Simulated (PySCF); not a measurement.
## Run report: CH4FSi, single-point calculation

The run: single-point calculation of CH4FSi, multiplicity 4, SMILES C[SiH]F. Method and program: RPA (PBE)/aug-cc-pVDZ, UKS (PySCF 2.14.0).

The geometry is that of the parent species in another charge or spin state. The geometry comes from this level: PBE0-D4/def2-TZVP.

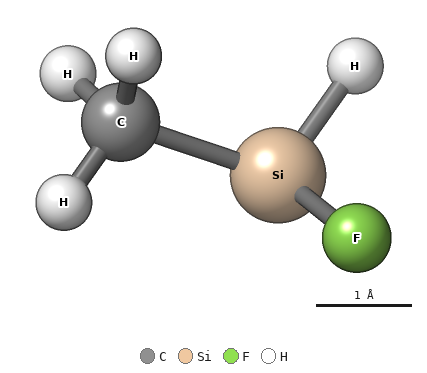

**Figure 1.** The structure (ball-and-stick view, seen at a tilt). Bond lengths as drawn: C–H 1.09 Å, C–Si 1.86 Å, F–Si 1.61 Å and H–Si 1.49 Å.

## Summary

- outcome: converged
- total energy: −429.030436 hartree
- SCF energy: −429.303310 hartree
- correlation energy: −0.760927 hartree
- basis functions: 109
- ⟨S²⟩: 3.752
- hardware: 1 thread of Arm Neoverse V2, 24 GiB of memory available, shared host
- wall time: 44 s
- peak memory: 0.59 GiB

## Remarks

Further notes kept with the run: logged alpha LUMO and gap are faulty.

## Input file (run.py)
```python
from pyscf import gto, dft
from pyscf.gw.urpa import URPA

molecule = gto.M(
    atom='''
C   -0.653500   0.389500  -0.298000
Si   0.917400  -0.594100  -0.104100
F    0.640700  -1.812800   0.909600
H   -1.444900  -0.207800  -0.754100
H   -0.470200   1.260900  -0.931700
H   -1.000700   0.738300   0.679600
H    2.011300   0.226000   0.498700
''',
    basis='aug-cc-pvdz',
    spin=3,
    charge=0,
    max_memory=1860,
    verbose=4,
)

mf = dft.UKS(molecule, xc='pbe')
mf.grids.level = 5
mf.conv_tol = 1e-10
mf.kernel()
if not mf.converged:
    mf = mf.newton().run(mf.mo_coeff, mf.mo_occ)

rpa = URPA(mf, frozen=7)
rpa.kernel()
e_exx = mf.to_hf().energy_tot(mf.make_rdm1())
e_tot = e_exx + rpa.e_corr
print(f'total energy: {e_tot:.8f} hartree')
```

Command:
```bash
OMP_NUM_THREADS=1 python run.py
```

## Output
```
[file] SyntaxWarning: invalid escape sequence '\W'
  S = {(paw_set(r)[0], bool(re.search(r"spin_orbit\W+true|paw_fr", str((r.get("files") or {}).get("input") or "")) or re.search("(?i)spin.orbit\W+(value\W+)?(true|yes)|value\W+spin-orbit", json.dumps(r.get("inputs"), default=str)))) for r in records}

PySCF version 2.14.0

[INPUT] num. atoms = 7
[INPUT] num. electrons = 33
[INPUT] charge = 0
[INPUT] spin (= nelec alpha-beta = 2S) = 3
[INPUT] symmetry False subgroup None
[INPUT] Mole.unit = angstrom
[INPUT] Symbol           X                Y                Z      unit          X                Y                Z       unit  Magmom
[INPUT]  1 C     -0.653500000000   0.389500000000  -0.298000000000 AA   -1.234936022403   0.736048325518  -0.563138385120 Bohr   0.0
[INPUT]  2 Si     0.917400000000  -0.594100000000  -0.104100000000 AA    1.733634746676  -1.122686290604  -0.196720489567 Bohr   0.0
[INPUT]  3 F      0.640700000000  -1.812800000000   0.909600000000 AA    1.210747528009  -3.425695518612   1.718894882904 Bohr   0.0
[INPUT]  4 H     -1.444900000000  -0.207800000000  -0.754100000000 AA   -2.730465277384  -0.392685088685  -1.425042470535 Bohr   0.0
[INPUT]  5 H     -0.470200000000   1.260900000000  -0.931700000000 AA   -0.888549223770   2.382755670464  -1.760657830257 Bohr   0.0
[INPUT]  6 H     -1.000700000000   0.738300000000   0.679600000000 AA   -1.891048932852   1.395184797766   1.284257874254 Bohr   0.0
[INPUT]  7 H      2.011300000000   0.226000000000   0.498700000000 AA    3.800806154338   0.427078104152   0.942406418321 Bohr   0.0

nuclear repulsion = 106.882452021489
number of shells = 44
number of NR pGTOs = 164
number of NR cGTOs = 109
basis = aug-cc-pvdz
ecp = {}

******** <class 'pyscf.dft.uks.UKS'> ********
method = UKS
initial guess = minao
damping factor = 0
level_shift factor = 0
DIIS = <class 'pyscf.scf.diis.CDIIS'>
diis_start_cycle = 1
diis_space = 8
diis_damp = 0
SCF conv_tol = 1e-10
SCF conv_tol_grad = None
SCF max_cycles = 50
direct_scf = True
direct_scf_tol = 1e-13
number electrons alpha = 18  beta = 15
XC library pyscf.dft.libxc version 7.0.0
    S. Lehtola, C. Steigemann, M. J.T. Oliveira, and M. A.L. Marques.,  SoftwareX 7, 1–5 (2018)
XC functionals = pbe
    J. P. Perdew, K. Burke, and M. Ernzerhof.,  Phys. Rev. Lett. 77, 3865 (1996)
    J. P. Perdew, K. Burke, and M. Ernzerhof.,  Phys. Rev. Lett. 78, 1396 (1997)
    J. P. Perdew, K. Burke, and M. Ernzerhof.,  Phys. Rev. Lett. 77, 3865 (1996)
    J. P. Perdew, K. Burke, and M. Ernzerhof.,  Phys. Rev. Lett. 78, 1396 (1997)
radial grids:
    Treutler-Ahlrichs [JCP 102, 346 (1995); DOI:10.1063/1.469408] (M4) radial grids

becke partition: Becke, JCP 88, 2547 (1988); DOI:10.1063/1.454033
pruning grids: <function nwchem_prune>
grids dens level: 5
symmetrized grids: False
atomic radii adjust function: <function treutler_atomic_radii_adjust>
small_rho_cutoff = 0
Set gradient conv threshold to 1e-05
tot grids = 224568
init E= -429.59463887269
  alpha nocc = 18  HOMO = -0.0423748690995041  LUMO = -0.0311932415818044
  beta  nocc = 15  HOMO = -0.429803042290014  LUMO = -0.351356559087963

WARN: HOMO -0.0423748690995041 >= LUMO -0.351356559087963

cycle= 1 E= -429.223769929202  delta_E= 0.371  |g|= 0.411  |ddm|= 2.53
  alpha nocc = 18  HOMO = -0.065425275692812  LUMO = -0.0136701977582891
  beta  nocc = 15  HOMO = -0.235463302282134  LUMO = -0.207374931097045

WARN: HOMO -0.065425275692812 >= LUMO -0.207374931097045

cycle= 2 E= -428.093747877979  delta_E= 1.13  |g|= 1.63  |ddm|= 1.96
  alpha nocc = 18  HOMO = -0.0658743490348259  LUMO = -0.0176711293730509
  beta  nocc = 15  HOMO = -0.373834972785289  LUMO = -0.309912183959939

WARN: HOMO -0.0658743490348259 >= LUMO -0.309912183959939

cycle= 3 E= -429.262247680329  delta_E= -1.17  |g|= 0.245  |ddm|= 1.76
  alpha nocc = 18  HOMO = -0.058974090430068  LUMO = -0.0121476415972035
  beta  nocc = 15  HOMO = -0.378835763640408  LUMO = -0.319635849520738

WARN: HOMO -0.058974090430068 >= LUMO -0.319635849520738

cycle= 4 E= -429.283414064115  delta_E= -0.0212  |g|= 0.169  |ddm|= 0.615
  alpha nocc = 18  HOMO = -0.0592955527630643  LUMO = -0.0111558744633031
  beta  nocc = 15  HOMO = -0.379672451035559  LUMO = -0.318305286253436

WARN: HOMO -0.0592955527630643 >= LUMO -0.318305286253436

cycle= 5 E= -429.301405217485  delta_E= -0.018  |g|= 0.0461  |ddm|= 0.407
  alpha nocc = 18  HOMO = -0.0587541737174062  LUMO = -0.0109407997257582
  beta  nocc = 15  HOMO = -0.383045613292359  LUMO = -0.317346571853201

WARN: HOMO -0.0587541737174062 >= LUMO -0.317346571853201

cycle= 6 E= -429.303272903287  delta_E= -0.00187  |g|= 0.00504  |ddm|= 0.147
  alpha nocc = 18  HOMO = -0.0590680018349206  LUMO = -0.0112099009164988
  beta  nocc = 15  HOMO = -0.383928092764803  LUMO = -0.318019964095811

WARN: HOMO -0.0590680018349206 >= LUMO -0.318019964095811

cycle= 7 E= -429.303302838708  delta_E= -2.99e-05  |g|= 0.00223  |ddm|= 0.0416
  alpha nocc = 18  HOMO = -0.0590558196321176  LUMO = -0.0111201702347552
  beta  nocc = 15  HOMO = -0.383676604728484  LUMO = -0.317628663899502

WARN: HOMO -0.0590558196321176 >= LUMO -0.317628663899502

cycle= 8 E= -429.303308457135  delta_E= -5.62e-06  |g|= 0.000896  |ddm|= 0.0201
  alpha nocc = 18  HOMO = -0.0591013132311975  LUMO = -0.011161761877819
  beta  nocc = 15  HOMO = -0.383777312074836  LUMO = -0.317645913280259

WARN: HOMO -0.0591013132311975 >= LUMO -0.317645913280259

cycle= 9 E= -429.303309404993  delta_E= -9.48e-07  |g|= 0.000371  |ddm|= 0.00958
  alpha nocc = 18  HOMO = -0.0591071215480614  LUMO = -0.011169463689817
  beta  nocc = 15  HOMO = -0.383790905044152  LUMO = -0.317647958602753

WARN: HOMO -0.0591071215480614 >= LUMO -0.317647958602753

cycle= 10 E= -429.303309579098  delta_E= -1.74e-07  |g|= 8.76e-05  |ddm|= 0.00554
  alpha nocc = 18  HOMO = -0.0591167183959387  LUMO = -0.0111791957019891
  beta  nocc = 15  HOMO = -0.383809813924782  LUMO = -0.317663438603156

WARN: HOMO -0.0591167183959387 >= LUMO -0.317663438603156

cycle= 11 E= -429.303309591341  delta_E= -1.22e-08  |g|= 3.9e-05  |ddm|= 0.00145
  alpha nocc = 18  HOMO = -0.0591117391885829  LUMO = -0.0111751924389152
  beta  nocc = 15  HOMO = -0.383808413836348  LUMO = -0.317657017913805

WARN: HOMO -0.0591117391885829 >= LUMO -0.317657017913805

cycle= 12 E= -429.303309593225  delta_E= -1.88e-09  |g|= 2.31e-05  |ddm|= 0.000361
  alpha nocc = 18  HOMO = -0.0591154313091513  LUMO = -0.0111778463352357
  beta  nocc = 15  HOMO = -0.383811985226852  LUMO = -0.317659772896388

WARN: HOMO -0.0591154313091513 >= LUMO -0.317659772896388

cycle= 13 E= -429.303309593706  delta_E= -4.81e-10  |g|= 1.12e-05  |ddm|= 0.000318
  alpha nocc = 18  HOMO = -0.0591147218820867  LUMO = -0.0111772435976425
  beta  nocc = 15  HOMO = -0.383811661144168  LUMO = -0.317659729263382

WARN: HOMO -0.0591147218820867 >= LUMO -0.317659729263382

cycle= 14 E= -429.303309593813  delta_E= -1.07e-10  |g|= 2.82e-06  |ddm|= 7.91e-05
  alpha nocc = 18  HOMO = -0.0591147878101781  LUMO = -0.0111772359701323
  beta  nocc = 15  HOMO = -0.38381228252675  LUMO = -0.317660028409549

WARN: HOMO -0.0591147878101781 >= LUMO -0.317660028409549

cycle= 15 E= -429.303309593815  delta_E= -1.82e-12  |g|= 2.23e-06  |ddm|= 2.58e-05
  alpha nocc = 18  HOMO = -0.0591147208459484  LUMO = -0.011177113309448
  beta  nocc = 15  HOMO = -0.383811410682111  LUMO = -0.317659718514814
```

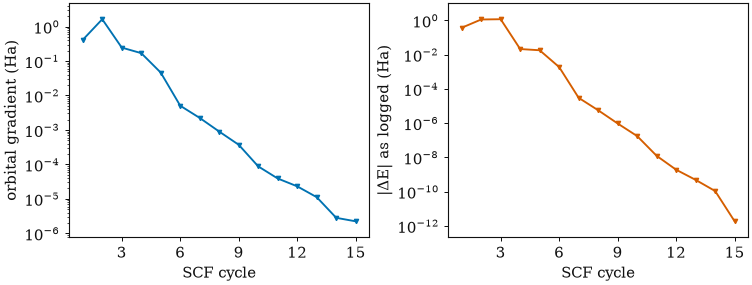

**Figure 2.** Convergence of the self-consistent field: orbital gradient and size of the energy change against the SCF cycle. The residual comes down, with one marked jump up, by a factor of about 4, at step 2.

```
WARN: HOMO -0.0591147208459484 >= LUMO -0.317659718514814

Extra cycle  E= -429.303309593788  delta_E= 2.65e-11  |g|= 6.88e-06  |ddm|= 1.85e-05
converged SCF energy = -429.303309593788  <S^2> = 3.7524196  2S+1 = 4.0012096

******** <class 'pyscf.gw.urpa.URPA'> ********
nocc = (np.int64(11), np.int64(8)), nmo = (102, 102)
frozen orbitals 7
mem_avail = 1561.29  mem_blk = 0.10  auxlen = 328

******** <class 'pyscf.df.df.DF'> ********
auxbasis = auxmol.basis = {'Si': 'aug-cc-pvdz-ri', 'F': 'aug-cc-pvdz-ri', 'C': 'aug-cc-pvdz-ri', 'H': 'aug-cc-pvdz-ri'}
Lowest orbital energy difference: ( 1.3563e-02,  6.6152e-02)
E(URPA) = -429.032246157084  E_corr = -0.760927111772715  E_hf = -428.271319045311
total energy: -429.03043625 hartree
```
